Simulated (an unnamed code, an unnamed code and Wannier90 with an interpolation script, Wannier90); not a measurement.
**Settings in Wannier-interpolated G0W0: TiZnBi2O6 (P4mm)**

Aim: vary the Wannier model and the GW settings for TiZnBi2O6 (P4mm) and see what the interpolated bands lose.

Method: maximally localised Wannier functions from the overlaps of LDA states (plane waves, PAW), in Wannier90 4.0.3.

## (1) Starting point

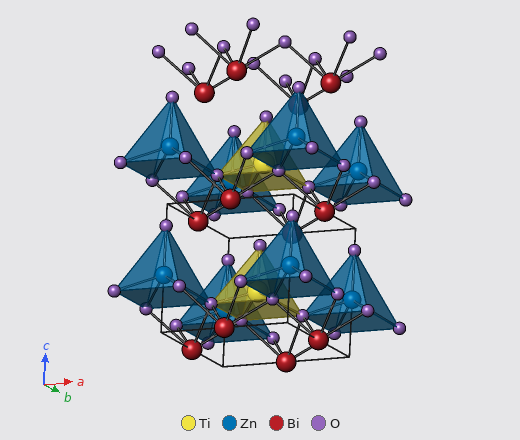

Start, viewed from a free direction; titanium yellow, zinc blue, bismuth red, oxygen purple. 1×1×2 cells are drawn. Some periodic images of atoms are drawn too.

Coordinates:

```cif
data_structure
_symmetry_space_group_name_H-M 'P4mm'
_symmetry_Int_Tables_number 99
_cell_length_a 5.3008
_cell_length_b 5.3008
_cell_length_c 4.9954
_cell_angle_alpha 90.000
_cell_angle_beta 90.000
_cell_angle_gamma 90.000
_cell_volume 140.36
loop_
_atom_site_label
_atom_site_type_symbol
_atom_site_symmetry_multiplicity
_atom_site_Wyckoff_symbol
_atom_site_fract_x
_atom_site_fract_y
_atom_site_fract_z
_atom_site_occupancy
Ti1 Ti 1 b 0.50000 0.50000 0.41407 1
Zn1 Zn 1 a 0.00000 0.00000 0.44709 1
Bi1 Bi 2 c 0.00000 0.50000 0.99985 1
O1 O 4 d 0.25715 0.25715 0.27283 1
O2 O 1 a 0.00000 0.00000 0.82920 1
O3 O 1 b 0.50000 0.50000 0.77162 1
```

The cell and positions are those that the Materials Project relaxed with its own functionals (PBE, PBE+U or r2SCAN), kept fixed. Spin-orbit coupling is left out unless a step names it.

## (2) Wannier model on 8×8×8, by Wannier90

The input, w.win:

```
num_iter = 1200
conv_tol = 1.0e-8
conv_window = 5
dis_num_iter = 4000
dis_conv_tol = 1.0e-8
dis_mix_ratio = 0.7
write_hr = true
use_ws_distance = false
num_print_cycles = 50
! dft wannier90 interface
! projections by site (counted from 0) and shell: 2 6P, 3 6P, 4 2P, 5 2P, 6 2P, 7 2P, 8 2P, 9 2P, 0 3D, 1 3D
! states of the run's bands (counted from 1): 1-57
num_bands = 57
num_wann  = 34
dis_win_min = 2.72
dis_win_max = 16.12
dis_froz_min = 2.72
dis_froz_max = 13.12
guiding_centres = true

begin unit_cell_cart
Ang
                 5.300761                      0.0                      0.0
                      0.0                 5.300761                      0.0
                      0.0                      0.0                 4.995445
end unit_cell_cart

begin atoms_frac
Ti                       0.5                      0.5                 0.414067
Zn                       0.0                      0.0                 0.447087
Bi                       0.0                      0.5                 0.999853
Bi                       0.5                      0.0                 0.999853
O                   0.257147                 0.257147                  0.27283
O                   0.257147                 0.742853                  0.27283
O                        0.0                      0.0                 0.829198
O                        0.5                      0.5                 0.771623
O                   0.742853                 0.742853                  0.27283
O                   0.742853                 0.257147                  0.27283
end atoms_frac

mp_grid = 8 8 8

[... the mesh's points ...]
```

Launch:

```
> OMP_NUM_THREADS=1 mpirun -n 8 wannier90.x w > wannier90.x.log
```

The program printed:

```text
TEM
                                    ------

                              Lattice Vectors (Ang)
                    a_1     5.300761   0.000000   0.000000
                    a_2     0.000000   5.300761   0.000000
                    a_3     0.000000   0.000000   4.995445

                   Unit Cell Volume:     140.36235  (Ang^3)

                        Reciprocal-Space Vectors (Ang^-1)
                    b_1     1.185336   0.000000   0.000000
                    b_2     0.000000   1.185336   0.000000
                    b_3     0.000000   0.000000   1.257783

 *----------------------------------------------------------------------------*
 |   Site       Fractional Coordinate          Cartesian Coordinate (Ang)     |
 +----------------------------------------------------------------------------+
 | ti   1   0.50000   0.50000   0.41407   |    2.65038   2.65038   2.06845    |
 | zn   1   0.00000   0.00000   0.44709   |    0.00000   0.00000   2.23340    |
 | bi   1   0.00000   0.50000   0.99985   |    0.00000   2.65038   4.99471    |
 | bi   2   0.50000   0.00000   0.99985   |    2.65038   0.00000   4.99471    |
 | o    1   0.25715   0.25715   0.27283   |    1.36307   1.36307   1.36291    |
 | o    2   0.25715   0.74285   0.27283   |    1.36307   3.93769   1.36291    |
 | o    3   0.00000   0.00000   0.82920   |    0.00000   0.00000   4.14221    |
 | o    4   0.50000   0.50000   0.77162   |    2.65038   2.65038   3.85460    |
 | o    5   0.74285   0.74285   0.27283   |    3.93769   3.93769   1.36291    |
 | o    6   0.74285   0.25715   0.27283   |    3.93769   1.36307   1.36291    |
 *----------------------------------------------------------------------------*
                                ------------
                                K-POINT GRID
                                ------------

             Grid size =  8 x  8 x  8      Total points =  512

 *---------------------------------- MAIN ------------------------------------*
 |  Number of Wannier Functions               :                34             |
 |  Number of Objective Wannier Functions     :                34             |
 |  Number of input Bloch states              :                57             |
 |  Output verbosity (1=low, 5=high)          :                 1             |
 |  Timing Level (1=low, 5=high)              :                 1             |
 |  Optimisation (0=memory, 3=speed)          :                 3             |
 |  Length Unit                               :               Ang             |
 |  Post-processing setup (write *.nnkp)      :                 F             |
 |  Using Gamma-only branch of algorithms     :                 F             |
 *----------------------------------------------------------------------------*
 *------------------------------- WANNIERISE ---------------------------------*
[...]
Sum of centres and spreads ( 60.958751, 60.958752, 89.517654 )    42.73149470

   1050    -0.144E-05     0.0011394850       42.7314947027      87.67  <-- CONV
        O_D=      0.0151006 O_OD=      2.1982096 O_TOT=     42.7314947 <-- SPRD
 Delta: O_D=  0.1490652E-06 O_OD= -0.1586319E-05 O_TOT= -0.1437254E-05 <-- DLTA
 ------------------------------------------------------------------------------
 Cycle:   1100
[...]
Sum of centres and spreads ( 60.958751, 60.958752, 89.517659 )    42.73140449

   1100    -0.142E-05     0.0011618849       42.7314044892      91.48  <-- CONV
        O_D=      0.0151020 O_OD=      2.1981179 O_TOT=     42.7314045 <-- SPRD
 Delta: O_D= -0.5445985E-07 O_OD= -0.1364736E-05 O_TOT= -0.1419196E-05 <-- DLTA
 ------------------------------------------------------------------------------
 Cycle:   1150
[...]
Sum of centres and spreads ( 60.958751, 60.958752, 89.517669 )    42.73130946

   1150    -0.217E-05     0.0013780051       42.7313094636      95.29  <-- CONV
        O_D=      0.0151035 O_OD=      2.1980214 O_TOT=     42.7313095 <-- SPRD
 Delta: O_D= -0.2912837E-07 O_OD= -0.2139492E-05 O_TOT= -0.2168621E-05 <-- DLTA
 ------------------------------------------------------------------------------
 Cycle:   1200
[...]
Sum of centres and spreads ( 60.958751, 60.958752, 89.517677 )    42.73121067

   1200    -0.236E-05     0.0015964066       42.7312106712      99.11  <-- CONV
        O_D=      0.0151052 O_OD=      2.1979209 O_TOT=     42.7312107 <-- SPRD
 Delta: O_D=  0.6473860E-07 O_OD= -0.2427232E-05 O_TOT= -0.2362494E-05 <-- DLTA
 ------------------------------------------------------------------------------
 Final State
[...]
WF centre and spread   33  (  0.000000, -0.000000,  2.229478 )     0.33988071
  WF centre and spread   34  (  0.000000, -0.000000,  2.230211 )     0.32003128
  Sum of centres and spreads ( 60.958751, 60.958752, 89.517677 )    42.73121067

         Spreads (Ang^2)       Omega I      =    40.518184530
        ================       Omega D      =     0.015105206
                               Omega OD     =     2.197920935
    Final Spread (Ang^2)       Omega Total  =    42.731210671
 ------------------------------------------------------------------------------

 Writing checkpoint file w.chk... done

 *---------------------------------------------------------------------------*
 |                               PLOTTING                                    |
 *---------------------------------------------------------------------------*

 *===========================================================================*
 |                             TIMING INFORMATION                            |
 *===========================================================================*
 |    Tag                                                Ncalls      Time (s)|
 |---------------------------------------------------------------------------|
 |kmesh: get                                        :         1         0.113|
 |overlap: read                                     :         1         5.813|
 |dis: main                                         :         1         7.282|
 |wann: main                                        :         1        92.224|
 |plot: main                                        :         1         1.167|
 *---------------------------------------------------------------------------*
 All done: wannier90 exiting
```

Wall time 1.8 min (8 MPI ranks of Arm Neoverse V2, shared host).

The loop ended before it converged.

## (3) Wannier model on 8×8×8, by Wannier90

w.win: that of step 2 with these lines changed.

```diff
@@ -15,5 +15,5 @@
 dis_win_min = 2.72
-dis_win_max = 16.12
+dis_win_max = 16.42
 dis_froz_min = 2.72
-dis_froz_max = 13.12
+dis_froz_max = 13.42
 guiding_centres = true
```

The program printed:

```text
[banner, memory and clock lines left out]
TEM
                                    ------

                              Lattice Vectors (Ang)
                    a_1     5.300761   0.000000   0.000000
                    a_2     0.000000   5.300761   0.000000
                    a_3     0.000000   0.000000   4.995445

                   Unit Cell Volume:     140.36235  (Ang^3)

                        Reciprocal-Space Vectors (Ang^-1)
                    b_1     1.185336   0.000000   0.000000
                    b_2     0.000000   1.185336   0.000000
                    b_3     0.000000   0.000000   1.257783

 *----------------------------------------------------------------------------*
 |   Site       Fractional Coordinate          Cartesian Coordinate (Ang)     |
 +----------------------------------------------------------------------------+
 | ti   1   0.50000   0.50000   0.41407   |    2.65038   2.65038   2.06845    |
 | zn   1   0.00000   0.00000   0.44709   |    0.00000   0.00000   2.23340    |
 | bi   1   0.00000   0.50000   0.99985   |    0.00000   2.65038   4.99471    |
 | bi   2   0.50000   0.00000   0.99985   |    2.65038   0.00000   4.99471    |
 | o    1   0.25715   0.25715   0.27283   |    1.36307   1.36307   1.36291    |
 | o    2   0.25715   0.74285   0.27283   |    1.36307   3.93769   1.36291    |
 | o    3   0.00000   0.00000   0.82920   |    0.00000   0.00000   4.14221    |
 | o    4   0.50000   0.50000   0.77162   |    2.65038   2.65038   3.85460    |
 | o    5   0.74285   0.74285   0.27283   |    3.93769   3.93769   1.36291    |
 | o    6   0.74285   0.25715   0.27283   |    3.93769   1.36307   1.36291    |
 *----------------------------------------------------------------------------*
                                ------------
[...]
Delta: O_D= -0.7097281E-07 O_OD= -0.1892566E-05 O_TOT= -0.1963538E-05 <-- DLTA
 Cycle:   1200
[...]
Sum of centres and spreads ( 60.958751, 60.958751, 89.512688 )    42.96871484

   1200    -0.243E-05     0.0015109008       42.9687148408     101.31  <-- CONV
        O_D=      0.0155087 O_OD=      2.2424368 O_TOT=     42.9687148 <-- SPRD
 Delta: O_D=  0.1820085E-06 O_OD= -0.2615417E-05 O_TOT= -0.2433408E-05 <-- DLTA
 Final State
[...]
WF centre and spread   33  (  0.000000, -0.000000,  2.229475 )     0.33988288
  WF centre and spread   34  (  0.000000, -0.000000,  2.230210 )     0.32002584
  Sum of centres and spreads ( 60.958751, 60.958751, 89.512688 )    42.96871484

         Spreads (Ang^2)       Omega I      =    40.710769326
        ================       Omega D      =     0.015508682
                               Omega OD     =     2.242436833
    Final Spread (Ang^2)       Omega Total  =    42.968714841

 Writing checkpoint file w.chk... done

 *---------------------------------------------------------------------------*
 |                               PLOTTING                                    |
 *---------------------------------------------------------------------------*

 *===========================================================================*
 |                             TIMING INFORMATION                            |
 *===========================================================================*
 |    Tag                                                Ncalls      Time (s)|
 |---------------------------------------------------------------------------|
 |kmesh: get                                        :         1         0.112|
 |overlap: read                                     :         1         5.816|
 |dis: main                                         :         1         6.859|
 |wann: main                                        :         1        94.798|
 |plot: main                                        :         1         1.176|
 *---------------------------------------------------------------------------*
 All done: wannier90 exiting
```

Elapsed: 1.9 min, on 8 MPI ranks.

Frozen up to 4.83 eV; above it the model need not follow the bands. The electronic bands at the labelled points (eV, zero at the valence-band top; v1 is the highest filled band, c1 the lowest empty one):

| point | v4 | v3 | v2 | v1 | c1 | c2 | c3 | c4 |
| --- | --- | --- | --- | --- | --- | --- | --- | --- |
| Γ | -1.05 | -1.05 | -0.88 | -0.86 | 1.88 | 2.88 | 3.67 | 3.67 |
| X | -1.10 | -1.05 | -0.72 | -0.28 | 2.16 | 3.14 | 3.54 | 3.71 |
| M | -1.50 | -0.94 | 0.00 | 0.00 | 2.23 | 2.70 | 2.79 | 3.79 |
| Γ | -1.05 | -1.05 | -0.88 | -0.86 | 1.88 | 2.88 | 3.67 | 3.67 |
| Z | -0.90 | -0.88 | -0.87 | -0.85 | 1.53 | 2.53 | 3.32 | 3.32 |
| R | -0.98 | -0.95 | -0.75 | -0.36 | 2.44 | 3.12 | 3.22 | 3.36 |
| A | -1.60 | -0.97 | -0.10 | -0.10 | 2.50 | 3.31 | 3.46 | 3.65 |
| Z | -0.90 | -0.88 | -0.87 | -0.85 | 1.53 | 2.53 | 3.32 | 3.32 |
| jump to X | -1.10 | -1.05 | -0.72 | -0.28 | 2.16 | 3.14 | 3.54 | 3.71 |
| R | -0.98 | -0.95 | -0.75 | -0.36 | 2.44 | 3.12 | 3.22 | 3.36 |
| jump to M | -1.50 | -0.94 | 0.00 | 0.00 | 2.23 | 2.70 | 2.79 | 3.79 |
| A | -1.60 | -0.97 | -0.10 | -0.10 | 2.50 | 3.31 | 3.46 | 3.65 |

The same for Kohn-Sham, solved directly:

| point | v4 | v3 | v2 | v1 | c1 | c2 | c3 | c4 |
| --- | --- | --- | --- | --- | --- | --- | --- | --- |
| Γ | -1.05 | -1.05 | -0.88 | -0.86 | 1.88 | 2.88 | 3.67 | 3.67 |
| X | -1.10 | -1.05 | -0.72 | -0.28 | 2.16 | 3.14 | 3.54 | 3.71 |
| M | -1.50 | -0.94 | 0.00 | 0.00 | 2.23 | 2.70 | 2.79 | 3.79 |
| Γ | -1.05 | -1.05 | -0.88 | -0.86 | 1.88 | 2.88 | 3.67 | 3.67 |
| Z | -0.90 | -0.88 | -0.87 | -0.85 | 1.53 | 2.53 | 3.32 | 3.32 |
| R | -0.98 | -0.95 | -0.75 | -0.36 | 2.44 | 3.12 | 3.22 | 3.36 |
| A | -1.60 | -0.97 | -0.10 | -0.10 | 2.50 | 3.31 | 3.46 | 3.65 |
| Z | -0.90 | -0.88 | -0.87 | -0.85 | 1.53 | 2.53 | 3.32 | 3.32 |
| X | -1.10 | -1.05 | -0.72 | -0.28 | 2.16 | 3.14 | 3.54 | 3.71 |
| R | -0.98 | -0.95 | -0.75 | -0.36 | 2.44 | 3.12 | 3.22 | 3.36 |
| M | -1.50 | -0.94 | 0.00 | 0.00 | 2.23 | 2.70 | 2.79 | 3.79 |
| A | -1.60 | -0.97 | -0.10 | -0.10 | 2.50 | 3.31 | 3.46 | 3.65 |

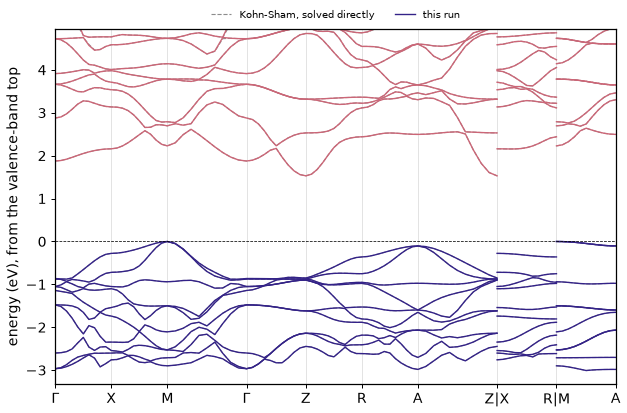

Electronic bands along the path; lines of filled and empty bands in two colours; dashed: Kohn-Sham, solved directly.

The loop ended before it converged.

## (4) Wannier model on 8×8×8, by Wannier90

w.win: that of step 3 with these lines changed.

```diff
@@ -10,10 +10,10 @@
 ! dft wannier90 interface
-! projections by site (counted from 0) and shell: 2 6P, 3 6P, 4 2P, 5 2P, 6 2P, 7 2P, 8 2P, 9 2P, 0 3D, 1 3D
+! projections by site (counted from 0) and shell: 2 6S, 3 6S, 2 6P, 3 6P, 4 2P, 5 2P, 6 2P, 7 2P, 8 2P, 9 2P, 0 3D, 1 3D
 ! states of the run's bands (counted from 1): 1-57
 num_bands = 57
-num_wann  = 34
-dis_win_min = 2.72
-dis_win_max = 16.42
-dis_froz_min = 2.72
-dis_froz_max = 13.42
+num_wann  = 36
+dis_win_min = -2.01
+dis_win_max = 16.12
+dis_froz_min = -2.01
+dis_froz_max = 13.12
 guiding_centres = true
```

The program printed:

```text
[banner, memory and clock lines left out]
TEM
                                    ------

                              Lattice Vectors (Ang)
                    a_1     5.300761   0.000000   0.000000
                    a_2     0.000000   5.300761   0.000000
                    a_3     0.000000   0.000000   4.995445

                   Unit Cell Volume:     140.36235  (Ang^3)

                        Reciprocal-Space Vectors (Ang^-1)
                    b_1     1.185336   0.000000   0.000000
                    b_2     0.000000   1.185336   0.000000
                    b_3     0.000000   0.000000   1.257783

 *----------------------------------------------------------------------------*
 |   Site       Fractional Coordinate          Cartesian Coordinate (Ang)     |
 +----------------------------------------------------------------------------+
 | ti   1   0.50000   0.50000   0.41407   |    2.65038   2.65038   2.06845    |
 | zn   1   0.00000   0.00000   0.44709   |    0.00000   0.00000   2.23340    |
 | bi   1   0.00000   0.50000   0.99985   |    0.00000   2.65038   4.99471    |
 | bi   2   0.50000   0.00000   0.99985   |    2.65038   0.00000   4.99471    |
 | o    1   0.25715   0.25715   0.27283   |    1.36307   1.36307   1.36291    |
 | o    2   0.25715   0.74285   0.27283   |    1.36307   3.93769   1.36291    |
 | o    3   0.00000   0.00000   0.82920   |    0.00000   0.00000   4.14221    |
 | o    4   0.50000   0.50000   0.77162   |    2.65038   2.65038   3.85460    |
 | o    5   0.74285   0.74285   0.27283   |    3.93769   3.93769   1.36291    |
 | o    6   0.74285   0.25715   0.27283   |    3.93769   1.36307   1.36291    |
 *----------------------------------------------------------------------------*
                                ------------
[...]
Delta: O_D=  0.2181662E-04 O_OD= -0.6642296E-03 O_TOT= -0.6424130E-03 <-- DLTA
 Cycle:   1200
[...]
Sum of centres and spreads ( 63.612301, 63.610070,100.011989 )    40.96234387

   1200    -0.471E-03     0.0182218121       40.9623438662     112.92  <-- CONV
        O_D=      0.0147901 O_OD=      4.0433904 O_TOT=     40.9623439 <-- SPRD
 Delta: O_D=  0.2263572E-04 O_OD= -0.4931661E-03 O_TOT= -0.4705303E-03 <-- DLTA
 Final State
[...]
WF centre and spread   35  ( -0.000016, -0.000012,  2.232778 )     0.31831192
  WF centre and spread   36  (  0.000021,  0.000017,  2.230205 )     0.31935188
  Sum of centres and spreads ( 63.612301, 63.610070,100.011989 )    40.96234387

         Spreads (Ang^2)       Omega I      =    36.904163311
        ================       Omega D      =     0.014790128
                               Omega OD     =     4.043390428
    Final Spread (Ang^2)       Omega Total  =    40.962343866

 Writing checkpoint file w.chk... done

 *---------------------------------------------------------------------------*
 |                               PLOTTING                                    |
 *---------------------------------------------------------------------------*

 *===========================================================================*
 |                             TIMING INFORMATION                            |
 *===========================================================================*
 |    Tag                                                Ncalls      Time (s)|
 |---------------------------------------------------------------------------|
 |kmesh: get                                        :         1         0.113|
 |overlap: read                                     :         1         5.843|
 |dis: main                                         :         1         8.051|
 |wann: main                                        :         1       105.254|
 |plot: main                                        :         1         1.307|
 *---------------------------------------------------------------------------*
 All done: wannier90 exiting
```

It took 2.1 min on 8 MPI ranks.

Frozen up to 4.53 eV; above it the model need not follow the bands. The electronic bands at the labelled points (eV, zero at the valence-band top; v1 is the highest filled band, c1 the lowest empty one):

(Unchanged from step 3.)

The same for Kohn-Sham, solved directly:

(Unchanged from step 3.)

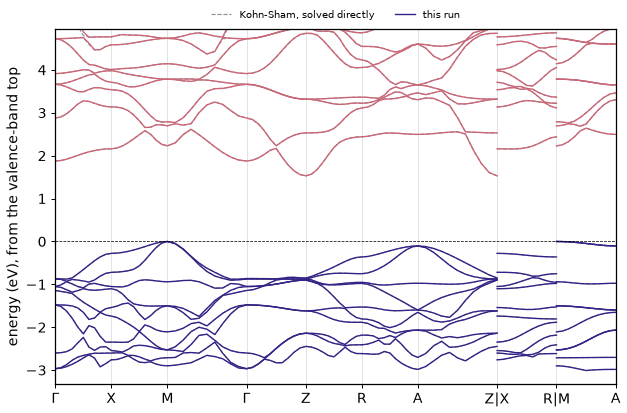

Electronic bands along the path; lines of filled and empty bands in two colours; dashed: Kohn-Sham, solved directly.

The loop ended before it converged.

(Continued in part 2 of 3.)

[Paths, hosts, dates, memory and timing lines, banners, echoed tables and standing remarks are left out of the program output.]

[Logs are printed without paths, hosts, clocks, repeated set-up lines and the standing remarks that a program may print on its own settings, such as how far it seeks lower states.]

[Runs of the session that timed out or met a known fault of the program may be left out.]

[Hosts, paths, dates, database ids (printed as entryN), source tags and the programs' standing remarks are cut or masked in the printed files.]
